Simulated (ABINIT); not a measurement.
## Run report: MnS, hubbard response calculation (part 1 of 3)

- system: MnS (4 atoms in the cell)
- method: Kohn-Sham DFT of a periodic cell, PBEsol, DFT+U, JTH PAW PBE v2.0, spin-polarised (ABINIT 10.8.3)

The structure derives from a Materials Project entry.

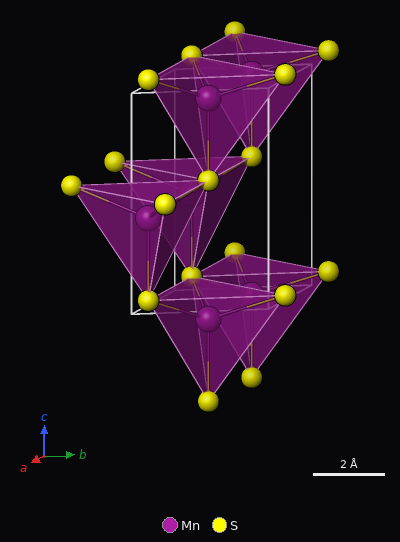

*The structure as given in the input (polyhedral view of the cell of the calculation, repeated 2 × 1 × 1, seen slightly off an axis; polyhedra are completed across the faces of the cell). An atom can appear more than once, as a periodic image.*

Input file
```
ndtset 2

pp_dirpath "./"
pseudos "Mn.GGA_PBE-JTH.xml, S.GGA_PBE-JTH.xml"

acell 3*1.0 Angstrom
rprim
     3.9535769233     0.0000000000     0.0000000000
    -1.9767884617     3.4238980514     0.0000000000
     0.0000000000     0.0000000000     6.3425288600
ntypat 2
znucl 25 16
natom 4
typat 1 1 2 2
xred
            2/3            1/3   0.4988446700
            1/3            2/3   0.9988446700
            1/3            2/3   0.6261543000
            2/3            1/3   0.1261543000

ecut 22.0
pawecutdg 44.0
pawxcdev 0

kptopt 2
ngkpt 4 4 2
nshiftk 1
shiftk 0.0 0.0 0.0

ixc -116133

nband 28
occopt 3
tsmear 0.00183747

nsppol 2
spinat
     0.0000000000     0.0000000000     4.0000000000
     0.0000000000     0.0000000000     4.0000000000
     0.0000000000     0.0000000000     0.0000000000
     0.0000000000     0.0000000000     0.0000000000
nsym 1

usepawu 1
lpawu 2 -1
upawu 2.0 0.0 eV
jpawu 0.0 0.0 eV
dmatpuopt 3

nstep 120
tolvrs 1.0e-9

prteig 0
prtebands 0
prtden 0
prtwf 0

irdwfk 1
macro_uj 4
pawujat 1
pawujv1 -0.1 eV
pawujv2 0.1 eV
```

File gs.abi
```
pp_dirpath "./"
pseudos "Mn.GGA_PBE-JTH.xml, S.GGA_PBE-JTH.xml"

acell 3*1.0 Angstrom
rprim
     3.9535769233     0.0000000000     0.0000000000
    -1.9767884617     3.4238980514     0.0000000000
     0.0000000000     0.0000000000     6.3425288600
ntypat 2
znucl 25 16
natom 4
typat 1 1 2 2
xred
            2/3            1/3   0.4988446700
            1/3            2/3   0.9988446700
            1/3            2/3   0.6261543000
            2/3            1/3   0.1261543000

ecut 22.0
pawecutdg 44.0
pawxcdev 0

kptopt 2
ngkpt 4 4 2
nshiftk 1
shiftk 0.0 0.0 0.0

ixc -116133

nband 28
occopt 3
tsmear 0.00183747

nsppol 2
spinat
     0.0000000000     0.0000000000     4.0000000000
     0.0000000000     0.0000000000     4.0000000000
     0.0000000000     0.0000000000     0.0000000000
     0.0000000000     0.0000000000     0.0000000000
nsym 1

usepawu 1
lpawu 2 -1
upawu 2.0 0.0 eV
jpawu 0.0 0.0 eV
dmatpuopt 3

nstep 120
tolvrs 1.0e-9

prteig 0
prtebands 0
prtden 0
```

Hardware: 1 thread of Arm Neoverse V2, 24 GiB of memory available, shared host.

Launched with:
```bash
abinit gs.abi > log 2>&1
ln -s gso_WFK runi_DS1_WFK
ln -s gso_WFK runi_DS2_WFK
abinit run.abi > log 2>&1
lruj runo_DS1_LRUJ.nc runo_DS2_LRUJ.nc > lruj.log 2>&1
```

Log
```
.Version 10.8.3 of ABINIT
 DATASET    1 : space group P1 (#  1); Bravais aP (primitive triclinic)
================================================================================
 Values of the parameters that define the memory need for DATASET  1.
     intxc =       0    ionmov =       0      iscf =      17    lmnmax =      18
     lnmax =       6     mgfft =      54  mpssoang =       3    mqgrid =    3579
     natom =       4  nloc_mem =       2    nspden =       2   nspinor =       1
    nsppol =       2      nsym =       1    n1xccc =       1    ntypat =       2
    occopt =       3   xclevel =       2
       mpw =        2874          nfft =       55296          nkpt =          20
 PAW method is used; the additional fine FFT grid is defined by:
   mgfftf=        72    nfftf =    165888
================================================================================
================================================================================

 DATASET    2 : space group P1 (#  1); Bravais aP (primitive triclinic)
================================================================================
 Values of the parameters that define the memory need for DATASET  2.
     intxc =       0    ionmov =       0      iscf =      17    lmnmax =      18
     lnmax =       6     mgfft =      54  mpssoang =       3    mqgrid =    3579
     natom =       4  nloc_mem =       2    nspden =       2   nspinor =       1
    nsppol =       2      nsym =       1    n1xccc =       1    ntypat =       2
    occopt =       3   xclevel =       2
       mpw =        2874          nfft =       55296          nkpt =          20
 PAW method is used; the additional fine FFT grid is defined by:
   mgfftf=        72    nfftf =    165888
================================================================================
================================================================================

--------------------------------------------------------------------------------
------------- Echo of variables that govern the present computation ------------
--------------------------------------------------------------------------------
 -outvars: echo values of preprocessed input variables --------
            acell      1.8897261259E+00  1.8897261259E+00  1.8897261259E+00 Bohr
              amu      5.49380500E+01  3.20660000E+01
         atvshift1      -0.00367   -0.00367   -0.00367   -0.00367   -0.00367
                         0.00367    0.00367    0.00367    0.00367    0.00367
                         0.00000    0.00000    0.00000    0.00000    0.00000
                         0.00000    0.00000    0.00000    0.00000    0.00000
                         0.00000    0.00000    0.00000    0.00000    0.00000
                         0.00000    0.00000    0.00000    0.00000    0.00000
                         0.00000    0.00000    0.00000    0.00000    0.00000
                         0.00000    0.00000    0.00000    0.00000    0.00000
         atvshift2       0.00367    0.00367    0.00367    0.00367    0.00367
                        -0.00367   -0.00367   -0.00367   -0.00367   -0.00367
                         0.00000    0.00000    0.00000    0.00000    0.00000
                         0.00000    0.00000    0.00000    0.00000    0.00000
                         0.00000    0.00000    0.00000    0.00000    0.00000
                         0.00000    0.00000    0.00000    0.00000    0.00000
                         0.00000    0.00000    0.00000    0.00000    0.00000
                         0.00000    0.00000    0.00000    0.00000    0.00000
           diemix      4.50000000E-01
        dmatpuopt           3
             ecut      2.20000000E+01 Hartree
           irdwfk           1
              ixc     -116133
           jdtset        1    2
           kptopt           2
         kptrlatt        4    0    0      0    4    0      0    0    2
          kptrlen      2.39712850E+01
            lpawu           2      -1
         macro_uj        4
            natom           4
            nband          28
        natvshift        5
           ndtset           2
            ngfft          32      32      54
          ngfftdg          48      48      72
             nkpt          20
           nspden           2
           nsppol           2
            nstep         120
             nsym           1
           ntypat           2
           occopt           3
        pawecutdg      4.40000000E+01 Hartree
           pawujv1    -3.6749322176E-03 Hartree
           pawujv2     3.6749322176E-03 Hartree
         pawxcdev           0
           prtden           0
        prtebands           0
           prteig           0
            prtwf           0
            rprim      3.9535769233E+00  0.0000000000E+00  0.0000000000E+00
                      -1.9767884617E+00  3.4238980514E+00  0.0000000000E+00
                       0.0000000000E+00  0.0000000000E+00  6.3425288600E+00
          spgroup           1
           spinat      0.0000000000E+00  0.0000000000E+00  4.0000000000E+00
                       0.0000000000E+00  0.0000000000E+00  4.0000000000E+00
                       0.0000000000E+00  0.0000000000E+00  0.0000000000E+00
                       0.0000000000E+00  0.0000000000E+00  0.0000000000E+00
           tolvrs      1.00000000E-09
           tsmear      1.83747000E-03 Hartree
            typat      1  1  2  2
            upawu      7.34986444E-02  0.00000000E+00 Hartree
          usepawu           1
           useylm           1
           xangst      1.9767884616E+00  1.1412993505E+00  3.1639367161E+00
                      -3.3333508940E-11  2.2825987009E+00  6.3352011461E+00
                      -3.3333508940E-11  2.2825987009E+00  3.9714017186E+00
                       1.9767884616E+00  1.1412993505E+00  8.0013728856E-01
            xcart      3.7355888013E+00  2.1567432001E+00  5.9789738732E+00
                      -6.2991202712E-11  4.3134864001E+00  1.1971795119E+01
                      -6.2991202712E-11  4.3134864001E+00  7.5048615840E+00
                       3.7355888013E+00  2.1567432001E+00  1.5120403385E+00
             xred      6.6666666667E-01  3.3333333333E-01  4.9884467000E-01
                       3.3333333333E-01  6.6666666667E-01  9.9884467000E-01
                       3.3333333333E-01  6.6666666667E-01  6.2615430000E-01
                       6.6666666667E-01  3.3333333333E-01  1.2615430000E-01
            znucl       25.00000   16.00000

================================================================================

 chkinp: Checking input parameters for consistency, jdtset=   1.

 chkinp: Checking input parameters for consistency, jdtset=   2.

================================================================================
== DATASET  1 ==================================================================

--- !DatasetInfo
iteration_state: {dtset: 1, }
dimensions: {natom: 4, nkpt: 20, mband: 28, nsppol: 2, nspinor: 1, nspden: 2, mpw: 2874, }
cutoff_energies: {ecut:  22.0, pawecutdg:  44.0, }
electrons: {nelect:   4.20000000E+01, charge:   0.00000000E+00, occopt:   3.00000000E+00, tsmear:   1.83747000E-03, }
meta: {optdriver: 0, ionmov: 0, optcell: 0, iscf: 17, paral_kgb: 0, }
...

 Real(R)+Recip(G) space primitive vectors, cartesian coordinates (Bohr,Bohr^-1):
 R(1)=  7.4711776  0.0000000  0.0000000  G(1)=  0.1338477  0.0772770  0.0000000
 R(2)= -3.7355888  6.4702296  0.0000000  G(2)=  0.0000000  0.1545540  0.0000000
 R(3)=  0.0000000  0.0000000 11.9856425  G(3)=  0.0000000  0.0000000  0.0834332
 Unit cell volume ucvol=  5.7938877E+02 bohr^3
 Angles (23,13,12)=  9.00000000E+01  9.00000000E+01  1.20000000E+02 degrees

 Coarse grid specifications (used for wave-functions):

 getcut: wavevector=  0.0000  0.0000  0.0000  ngfft=  32  32  54
         ecut(hartree)=     22.000   => boxcut(ratio)=   2.02854

 Fine grid specifications (used for densities):

 getcut: wavevector=  0.0000  0.0000  0.0000  ngfft=  48  48  72
         ecut(hartree)=     44.000   => boxcut(ratio)=   2.01178

--- Pseudopotential description ------------------------------------------------
- pspini: atom type   1  psp file is ./Mn.GGA_PBE-JTH.xml
 Pseudopotential format is: paw10
 basis_size (lnmax)=  6 (lmn_size= 18), orbitals=   0   0   1   1   2   2
 Spheres core radius: rc_sph= 2.11191681
 Shapefunction is SIN type: shapef(r)=[sin(pi*r/rshp)/(pi*r/rshp)]**2
 Radius for shape functions =  1.80270168
 Compensation charge density is not taken into account in XC energy/potential

- pspini: atom type   2  psp file is ./S.GGA_PBE-JTH.xml
 Pseudopotential format is: paw10
 basis_size (lnmax)=  4 (lmn_size=  8), orbitals=   0   0   1   1
 Spheres core radius: rc_sph= 1.90380259
 Shapefunction is SIN type: shapef(r)=[sin(pi*r/rshp)/(pi*r/rshp)]**2
 Radius for shape functions =  1.40128485
 Compensation charge density is not taken into account in XC energy/potential

   2.77838332E+03                                ecore*ucvol(ha*bohr**3)
--------------------------------------------------------------------------------

-inwffil : will read wavefunctions from disk file runi_DS1_WFK

 ******************************************
 DFT+U Method used: FLL
 ******************************************

================================================================================

--- !BeginCycle
iteration_state: {dtset: 1, }
solver: {iscf: 17, nstep: 120, nline: 4, wfoptalg: 10, }
tolerances: {tolvrs: 1.00E-09, }
...

     iter   Etot(hartree)      deltaE(h)  residm     nres2   difmagsph maxmagsph
 ETOT  1  -230.11141180761    -2.301E+02 1.193E-06 1.038E-03 4.328E+00 4.328E+00
 ETOT  2  -230.11141268602    -8.784E-07 2.435E-07 3.871E-04 1.895E-04 4.328E+00
 ETOT  3  -230.11141331098    -6.250E-07 1.502E-07 4.124E-05 4.163E-04 4.328E+00
 ETOT  4  -230.11141350806    -1.971E-07 3.979E-08 1.942E-05 3.012E-04 4.329E+00
 ETOT  5  -230.11141364915    -1.411E-07 4.983E-09 6.053E-06 6.947E-05 4.329E+00
 ETOT  6  -230.11141371369    -6.454E-08 3.674E-09 3.164E-06 3.859E-05 4.329E+00
 ETOT  7  -230.11141375855    -4.486E-08 1.317E-09 1.457E-06 3.745E-05 4.329E+00
 ETOT  8  -230.11141377413    -1.559E-08 1.206E-09 8.000E-07 2.071E-05 4.329E+00
 ETOT  9  -230.11141379304    -1.891E-08 5.527E-10 4.660E-07 1.446E-05 4.329E+00
 ETOT 10  -230.11141380644    -1.340E-08 1.391E-09 1.900E-07 1.530E-05 4.329E+00
 ETOT 11  -230.11141381352    -7.079E-09 7.626E-10 6.083E-08 7.593E-06 4.329E+00
 ETOT 12  -230.11141381569    -2.165E-09 4.509E-10 1.356E-08 4.895E-06 4.329E+00
 ETOT 13  -230.11141381604    -3.569E-10 1.516E-10 5.958E-09 1.081E-06 4.329E+00
 ETOT 14  -230.11141381629    -2.465E-10 8.846E-11 2.164E-09 1.281E-06 4.329E+00
 ETOT 15  -230.11141381634    -4.843E-11 4.994E-11 9.428E-10 6.223E-07 4.329E+00

 At SCF step   15       nres2   =  9.43E-10 < tolvrs=  1.00E-09 =>converged.

 Cartesian components of stress tensor (hartree/bohr^3)
  sigma(1 1)= -4.89240571E-05  sigma(3 2)= -6.07018553E-13
  sigma(2 2)= -4.89240582E-05  sigma(3 1)=  1.45198389E-12
  sigma(3 3)= -1.29506864E-04  sigma(2 1)= -2.85341736E-12
```
